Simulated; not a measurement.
# Formation energy of I_Cl in SrCl₂

I on a Cl site (I_Cl) in SrCl₂ (Fm3̄m), in a supercell of 54 atoms. The total energies were computed with PBEsol. Formation energies are given with chemical potentials of the pure elements. For Cl that is the Cl-rich limit. Other conditions shift all charge states alike, by an amount that depends on the compounds of I too. The solid line is the lowest formation energy, dotted lines continue each charge state, and the slope is the charge.

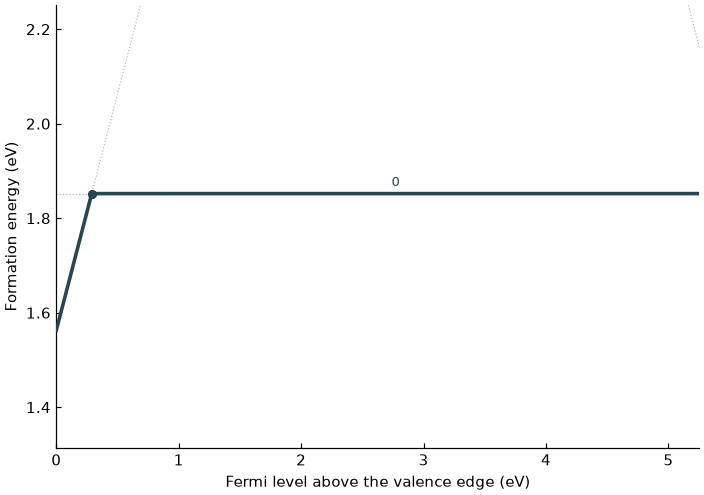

As the Fermi level rises through the gap, the lowest state goes +1 → 0. The transition level is ε(+1/0) = 0.29 eV, counted from the valence edge.

Charge states from +1 to −1 were run. The corrections for finite cell size reach 0.34 eV. The gap of 5.25 eV is that of PBEsol, which is as a rule too small; with a hybrid functional levels can move by an eV or more too. I is taken from the pure element. If one of its compounds is more stable under these conditions, the defect costs more, by the same amount in every charge state.

Wall times in the study that this comes from, which may hold more runs than are used here, all on 4 threads of Arm Neoverse V2, shared host:

| run | level | formula | atoms | charge | k-mesh | cutoff | runs | wall time |
| --- | --- | --- | --- | --- | --- | --- | --- | --- |
| relaxation of atoms | PBEsol, spin-polarised | Sr18ICl35 | 54 | -1 | 1×1×1 | 420 eV | 1 | 5.8 min |
| relaxation of atoms | PBEsol | Sr18ICl35 | 54 | 0 | 1×1×1 | 420 eV | 1 | 67 s |
| relaxation of atoms | PBEsol, spin-polarised | Sr18ICl35 | 54 | +1 | 1×1×1 | 420 eV | 1 | 5.9 min |
| relaxation of atoms | PBEsol | SrCl2 | 27 | 0 | 2×1×1 | 420 eV | 1 | 6.1 s |
| SCF and bands | PBEsol | SrCl2 | 3 | 0 | 7×7×7 | 420 eV | 2 | 1.1 to 1.2 s each |
| SCF and fields at the nuclei, from a saved state | PBEsol, spin-polarised | Sr18ICl35 | 54 | -1 | 2×2×2 | 420 eV | 1 | 4.2 min |
| SCF, from a saved state | PBEsol | Sr18ICl35 | 54 | 0 | 2×2×2 | 420 eV | 3 | 98 s to 1.8 min each |
| SCF and fields at the nuclei, from a saved state | PBEsol, spin-polarised | Sr18ICl35 | 54 | +1 | 2×2×2 | 420 eV | 1 | 3.4 min |
| SCF | PBEsol | SrCl2 | 27 | 0 | 4×2×2 | 420 eV | 1 | 13 s |
| place-levels (post-processing) | PBEsol | Sr18ICl35 | 54 | 0 | – | – | 1 | 0.29 s |

Each time is that of one step. Some steps read the files of earlier runs, which need not all be listed here.
